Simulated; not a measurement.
# H_O (0) in a 72-atom cell of SiO2 (P3_221), part 2 of 2

How does the lattice of SiO2 (P3_221) respond to H_O at charge 0, and which states lie at the filling edge? The model is a cell of 72 host atoms with 1 O taken out and 1 H put in.

Plane-wave PAW DFT, PBEsol; relaxation and single points of a defect supercell.

So far: Set-up; Relaxation, PBEsol.

**2. Relaxation, PBEsol (continued)**

Level of this step: plane-wave PAW DFT, PBEsol; relaxation of all atoms of a defect supercell; PAW set soft_1.

The steps of the relaxation:

| step | energy less that of the first step (eV) | largest force component (eV/Å) |
| --- | --- | --- |
| 1 | 0.0000 | 4.6191 |
| 2 | -2.0087 | 2.8936 |
| 3 | -3.2374 | 0.5710 |
| 4 | -3.3198 | 0.7142 |
| 5 | -3.3445 | 0.5021 |
| 6 | -3.3473 | 0.2577 |
| 7 | -3.3592 | 0.0526 |
| 8 | -3.3602 | 0.0142 |

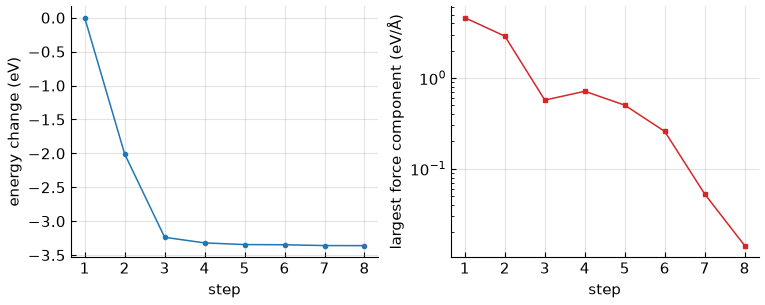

Energy and largest force along the relaxation.

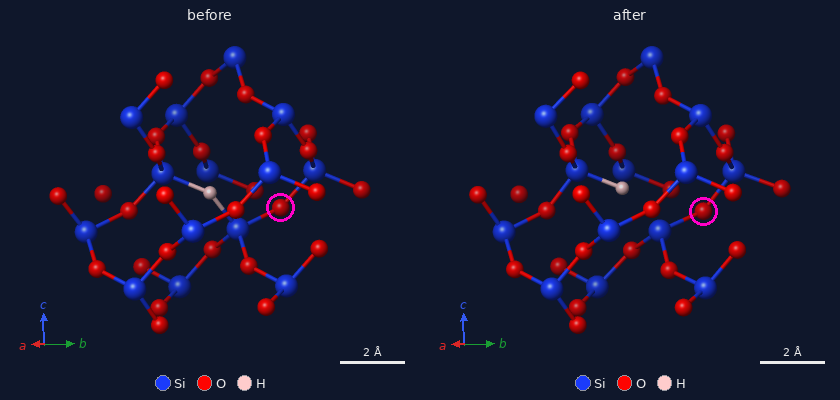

Before and after: the atoms that start within 5 Å of the centre. O25, which moves most, is ringed if it is among them. Bonds to atoms that aren't drawn are left out.

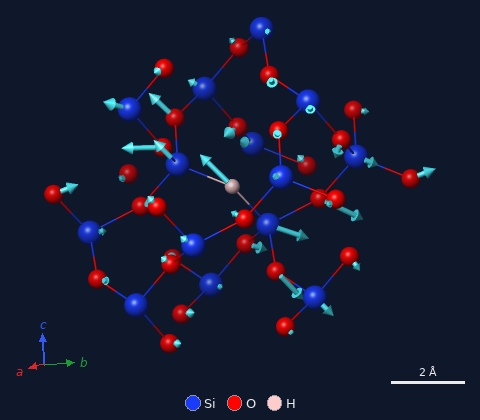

Displacements in the relaxation from the typed sites near the centre, exaggerated, the mean shift taken out; the longest in the cell stands for 0.25 Å. Bonds to atoms that aren't drawn are left out.

The atoms that moved most (Å, from the sites as typed, ahead of the random displacement, the mean shift of all atoms taken out):

| atom | dx | dy | dz | length |
| --- | --- | --- | --- | --- |
| O25 | -0.177 | 0.133 | -0.114 | 0.249 |
| H5 | 0.042 | -0.139 | 0.150 | 0.209 |
| O27 | -0.127 | 0.067 | -0.138 | 0.199 |
| O17 | 0.107 | -0.148 | 0.007 | 0.183 |
| Si21 | -0.105 | 0.132 | -0.066 | 0.181 |
| O15 | 0.059 | -0.090 | 0.111 | 0.154 |
| O51 | 0.121 | -0.024 | 0.061 | 0.137 |
| Si11 | 0.055 | -0.072 | 0.099 | 0.135 |

The largest force component ends at 0.0142 eV/Å, within the tolerance of 0.02 eV/Å. The energy fell by 3.36 eV, counted from the randomly displaced start.

Neighbours of H5 at the end:

| atom | distance (Å) |
| --- | --- |
| Si11 | 1.547 |
| Si21 | 1.974 |
| O7 | 2.507 |
| O15 | 2.604 |
| O17 | 2.616 |
| O4 | 2.840 |
| O27 | 3.004 |
| O25 | 3.034 |

**3. Levels and charges at this geometry**

The relaxed structure is kept and the sampling changed to a 2×2×2 shifted mesh. This run also reports how far each state near the gap is spread, and the spin density at the nuclei.

The sampling is now a 2×2×2 shifted mesh.

Contents of q0_M1.point/input.yaml:

```yaml
crystal:
  checkpoint: "../q0_M1.relax.run"
  host: checkpoint
basis:
  ecutwfc: 420
  xc_grid: 2
hamiltonian:
  xc: pbesol
  pseudopotentials: { kind: paw, paw: { folder: soft_1 }, xc_functional: pbe }
kpoints:
  mp_grid: { grid: [2, 2, 2], shift: [0.5, 0.5, 0.5] }
magnetization:
  spin_polarized: true
  initial_magnetization: 1
  spin_locking: { lock_magnetization: hard }
scf:
  occupations: { method: fermi_dirac, width: 0.01 }
  max_iter: 60
output:
  forces: true
  eigenvalues: true
  charged_corrections:
    epsilon: [2.49, 2.49, 2.52]
    static_epsilon: [4.63, 4.63, 4.85]
    defect_position: [0.293754, 0.427321, 0.440657]
  eigenstates: { localisation: true }
  populations: true
  efg: {}
checkpoint:
  read: "../q0_M1.relax.run"
  write: "../q0_M1.point.run"
  compress: false
  write_wavefunctions: false
  write_every: 100000
```

Launch:

```
> dft run input.yaml --threads 4 --pin off --max-ram 7536MiB --backend cpu --events-out ev --progress --plain --runs-dir out
```

Numbers of over 12 decimals in the logs are rounded to 6 here.

The program printed:

```text
[...]
crystal.checkpoint: the structure is that of <dir>, a `relax` run, at its step 8: its result, under pbesol at a charge of 0 e; 72 atoms read, 0 with a starting moment; crystal.structure_sha256 for this input is
[...]
Crystal: 72 atoms, lattice volume = 923.038 Å³
Basis set: ecut = 420 eV, 18049 PW (Γ), exchange–correlation on 144×144×150 points (8 copies of the dense FFT grid, shifted against one another)
Bands: 262, of which v1, the nominal top of the filled ones, is band 190 counted from 1 (189 counted from 0)
Symmetry: 1 space group operations
[...]
k-points: 4 of 8 (time reversal used)
[...]
Stability of the state it starts from, as read at its close in the collinear treatment: not read negative (Ritz values of 1 − χ₀K, real part plus size of imaginary part, from 0.98 to 1.4, by its mixing steps under no symmetry); [...]
Starting moments: Σ|m| = 1 μB on 72 of 72 sites; this step starts from the density that it was given
[...]
iter 1 solved again at ethr=1.02e-7 eV; its pass at ethr=3.10e-3 eV (dr2=3.88e-4 eV) is discarded
[...]
SCF iter   5: F=-41369.595255 eV  HF=-41369.595255 eV  |F-HF|=2.42e-9  |Δ(HF+E_count)|=   2.79e-8  Δρ=6.10e-7 (↑6.10e-7 ↓5.64e-7)  dr2=1.07e-8  dr2_m=7.01e-11  M=1.000 μB ∫|m|=1.050 μB  ethr=2.63e-11  ⟨swp⟩=4.1  Hψ=5650  notcnv=0
SCF 1 converged in 5 iterations: F = -41369.595255 eV  dr2 = 1.07e-8
[...]
SCF converged after 5 iterations
Magnetization: 1.0000 μB (190.0000 up, 189.0000 down)
Absolute magnetization: 1.0518 μB (∫|ρ↑−ρ↓|, with the PAW one-centre terms)
[...]
Per-site moments (μB) at R_I (Å): [(0.00135292, 0.668967), (-1.4342441372179654e-6, 0.668726), (0.000748418, 0.668398), [... 69 left out ...]
Free energy (F): -41369.595255 eV
[...]
Internal energy: -41369.595255 eV  (E = F + TS)
E sigma→0 (E₀):  -41369.595255 eV
Fermi energy:    6.505328 (↑ 7.142376, ↓ 4.610648) eV
[...]
--- Forces (eV/Å), atoms counted from 1 ---
  atom   1  Si    -0.00385250    -0.00118480    -0.00015856
  atom   2  Si     0.00040606    -0.00348953    -0.00317387
  [... 1 atom left out ...]
  atom   4  O      0.00525030     0.01306937     0.01160751
  atom   5  H      0.00397779     0.00435576    -0.00270928
  [... 1 atom left out ...]
  atom   7  O     -0.00377088     0.00448913     0.00925304
  [... 3 atoms left out ...]
  atom  11  Si    -0.00817326    -0.02003959     0.00221625
  [... 3 atoms left out ...]
  atom  15  O      0.00428614    -0.00007274    -0.00743927
  [... 1 atom left out ...]
  atom  17  O     -0.00394665     0.00392502    -0.00748811
  [... 3 atoms left out ...]
  atom  21  Si    -0.00788670     0.00538993     0.00214255
  [... 3 atoms left out ...]
  atom  25  O     -0.01058980     0.00019048    -0.00275233
  [... 1 atom left out ...]
  atom  27  O      0.00407896    -0.00718658     0.00308234
  [... 8 atoms left out ...]
  atom  36  O      0.00921881     0.00283570    -0.00160143
  [... 36 atoms left out ...]
  max |Σ_I F_I| component: 6.48e-5 eV/Å
--- PAW observables at the nuclei: V_zz in 10²¹ V/m², potentials from the cell's mean, atoms counted from 1 ---
  [... 6 lines on atoms farther from the defect left out ...]
  atom   4  O  V_zz =    +9.078100   η = 0.1734   by run symmetry: allowed
            electrostatic potential = -618.704809 V   contact ρ = 2144.548522 e/Å³   contact ρ_s (e/Å³): all electrons +0.682412, valence +0.724188
  atom   5  H  V_zz =    +0.947510   η = 0.0478   by run symmetry: allowed
[...]
atom   7  O  V_zz =    +8.693550   η = 0.2178   by run symmetry: allowed
[...]
atom  11  Si V_zz =    -2.722059   η = 0.1298   by run symmetry: allowed
[...]
atom  15  O  V_zz =    +8.744208   η = 0.3046   by run symmetry: allowed
[...]
atom  17  O  V_zz =    +8.865967   η = 0.2311   by run symmetry: allowed
[...]
atom  21  Si V_zz =    -1.753539   η = 0.3729   by run symmetry: allowed
[...]
atom  25  O  V_zz =    +8.178007   η = 0.3854   by run symmetry: allowed
[...]
atom  27  O  V_zz =    +8.517598   η = 0.2145   by run symmetry: allowed
[...]
atom  36  O  V_zz =    +9.213565   η = 0.2414   by run symmetry: allowed
[...]
--- Band table (eV; the first three rows and the last of 8) ---
[...]
[... further k-points left out ...]
--- Löwdin populations: 72 sites ---
  site symbol       q [e]    m [muB]
     0     Si      2.3056     0.0102
     1     Si      2.2963     0.0004
  [... 1 atom left out ...]
     3      O      6.7275     0.0315
     4      H      1.1145    -0.0230
  [... 1 atom left out ...]
     6      O      6.7355     0.0078
  [... 3 atoms left out ...]
    10     Si      2.5667     0.1870
  [... 3 atoms left out ...]
    14      O      6.7330     0.0212
  [... 1 atom left out ...]
    16      O      6.7378     0.0187
  [... 3 atoms left out ...]
    20     Si      2.6840     0.5371
  [... 3 atoms left out ...]
    24      O      6.7240     0.0610
  [... 1 atom left out ...]
    26      O      6.7302     0.0454
  [... 8 atoms left out ...]
    35      O      6.7441     0.0001
  [... 36 atoms left out ...]
  spilling = 0.013899 (of n_electrons = 379.000000)
```

The job ended after 2.6 min (4 threads of Arm Neoverse V1, shared host; peak memory 4.7 GiB; 10 min of CPU time).

In the SCF lines HF is the Harris–Foulkes energy and dr2 the Hartree energy of the density residual, in eV; the loop may stop once dr2 is under the threshold and the program's other checks hold. Hψ counts applications of the Hamiltonian.

Under PBEsol at a 2×2×2 shifted mesh the largest force component on this structure is 0.02 eV/Å.

From eigenstates.tsv, first k-point; energies on the run's zero. The participation number counts the atoms that a state is spread over, of 72; bands count from 0.

| spin | band | energy (eV) | occupation | participation | largest share on | share |
| --- | --- | --- | --- | --- | --- | --- |
| down | 183 | 2.012 | 1.00 | 33.4 | O52 | 0.07 |
| down | 184 | 2.043 | 1.00 | 34.2 | O60 | 0.06 |
| down | 185 | 2.075 | 1.00 | 36.4 | O34 | 0.06 |
| down | 186 | 2.083 | 1.00 | 36.3 | O14 | 0.05 |
| down | 187 | 2.110 | 1.00 | 34.5 | O50 | 0.06 |
| down | 188 | 2.139 | 1.00 | 41.7 | O68 | 0.04 |
| down | 189 | 7.097 | 0.00 | 5.8 | Si21 | 0.32 |
| down | 190 | 8.714 | 0.00 | 66.5 | H5 | 0.03 |
| down | 191 | 9.283 | 0.00 | 44.6 | H5 | 0.08 |
| down | 192 | 9.483 | 0.00 | 63.6 | O49 | 0.03 |
| down | 193 | 9.659 | 0.00 | 51.2 | O68 | 0.04 |
| up | 184 | 2.037 | 1.00 | 33.4 | O60 | 0.07 |
| up | 185 | 2.066 | 1.00 | 37.2 | O16 | 0.05 |
| up | 186 | 2.076 | 1.00 | 35.4 | O14 | 0.06 |
| up | 187 | 2.107 | 1.00 | 33.6 | O50 | 0.06 |
| up | 188 | 2.131 | 1.00 | 40.8 | O68 | 0.04 |
| up | 189 | 5.929 | 1.00 | 5.6 | Si21 | 0.32 |
| up | 190 | 8.675 | 0.00 | 63.3 | H5 | 0.04 |
| up | 191 | 9.168 | 0.00 | 27.3 | H5 | 0.13 |
| up | 192 | 9.427 | 0.00 | 53.7 | H5 | 0.06 |
| up | 193 | 9.591 | 0.00 | 43.6 | H5 | 0.07 |
| up | 194 | 9.736 | 0.00 | 46.7 | H5 | 0.06 |

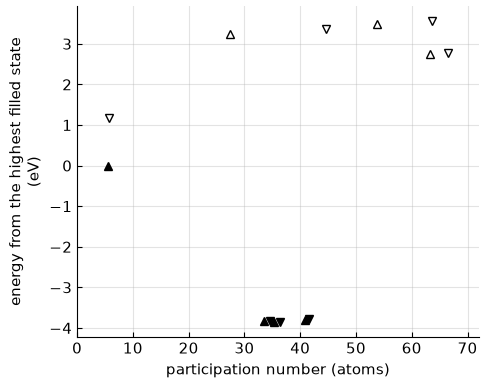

States next to the filling edge at the first k-point: energy against spread. Filled marks are occupied, open marks empty; triangles up and down are the spins.

Under PBEsol at the first k-point of a 2×2×2 shifted mesh, the highest filled state is spin up, spread over 6 of 72 atoms, and the lowest empty one, 1.17 eV above it, is spin down, spread over 6 of 72 atoms.

Valence electrons by atom (Löwdin), nearest atoms first, with the excess over far atoms of the same element, which can also hold differences between inequivalent host sites (the log counts sites from 0):

| atom | distance from the centre (Å) | electrons | excess |
| --- | --- | --- | --- |
| H5 | 0.20 | 1.114 | - |
| Si11 | 1.73 | 2.567 | 0.269 |
| Si21 | 1.79 | 2.684 | 0.387 |
| O7 | 2.60 | 6.735 | -0.005 |
| O4 | 2.73 | 6.728 | -0.013 |
| O17 | 2.78 | 6.738 | -0.003 |
| O15 | 2.79 | 6.733 | -0.008 |
| O27 | 2.81 | 6.730 | -0.011 |

The largest moments in the atoms' spheres: Si21 0.09, O25 0.05, O27 0.04, Si11 0.04, O4 0.03, H5 0.03 μB.

Isotropic hyperfine couplings from the contact spin densities (Fermi contact term with core polarisation, no dipolar part), the largest:

| atom | isotope | distance from the centre (Å) | contact spin density (e/Å³) | A (MHz) |
| --- | --- | --- | --- | --- |
| Si21 | 29Si | 1.79 | 8.77 | -1154.8 |
| Si11 | 29Si | 1.73 | 3.99 | -526.1 |
| O27 | 17O | 2.81 | 0.874 | -78.5 |
| O4 | 17O | 2.73 | 0.682 | -61.3 |
| O25 | 17O | 2.88 | 0.680 | -61.1 |
| O17 | 17O | 2.78 | 0.505 | -45.3 |
| H5 | 1H | 0.20 | -0.0462 | -30.6 |
| O7 | 17O | 2.60 | 0.243 | -21.8 |
| O15 | 17O | 2.79 | 0.242 | -21.7 |
| Si46 | 29Si | 4.33 | 0.125 | -16.5 |

From the caveats of place-levels on the PBEsol run of this state at a 2×2×2 shifted mesh, each cut to its opening words:

- charge 0 (1 μB): its displacements don't fall off away from the defect: farther atoms stand 0.026 Å off the host's places
- charge 0 (1 μB): flagged: stability check not made

**4. Results**

```
charge                                                                 : 0
total moment                                                           : 1.00 μB, locked in the input
energy gained in the first finished relaxation of this state as set up : 3.36 eV, from the randomly displaced start
largest displacement from the ideal sites                              : 0.25 Å
neighbours of H5                                                       : Si 1.55, Si 1.97, O 2.51, O 2.60, O 2.62, O 2.84 Å
move of H5 off its site                                                : 0.21 Å
highest filled state at the first k-point                              : spin up, spread over 6 of 72 atoms
lowest empty state at the first k-point                                : 1.17 eV above it, spin down, spread over 6 of 72 atoms
largest contact hyperfine coupling                                     : -1155 MHz (29Si, Si21)
```

At charge 0 the cell relaxes by 3.36 eV from its start (a figure that depends in part on that start) in its first finished relaxation; after the last one (PBEsol) atoms stand up to 0.25 Å from the ideal sites; at the first k-point the highest filled state is spread over 6 of 72 atoms and the lowest empty one lies 1.17 eV above it. place-levels (PBEsol) holds charge 0 at 1 μB, and puts (+1/0) at 3.71 eV and (0/−1) at 3.78 eV above the valence top, with a gap of 5.72 eV. The energy fell by 3.360 eV from the randomly displaced start; against the sites as typed, O25 ends farthest off, by 0.25 Å, once the mean shift is taken out. Limits: PBEsol makes the gap too small and tends to spread out bound carriers.

[Logs are printed without paths, hosts, clocks, repeated set-up lines and the standing remarks that a program may print on its own settings, such as how far it seeks lower states.]

[Hosts, paths, dates, database ids (printed as entryN), source tags and the programs' standing remarks are cut or masked in the printed files.]

[A defect's name tells the site on which it was built; relaxed atoms can leave that site.]

[For some hosts the program warned that the k-mesh of the response run may be too coarse for force constants and the static dielectric constant; such warnings are not shown here.]
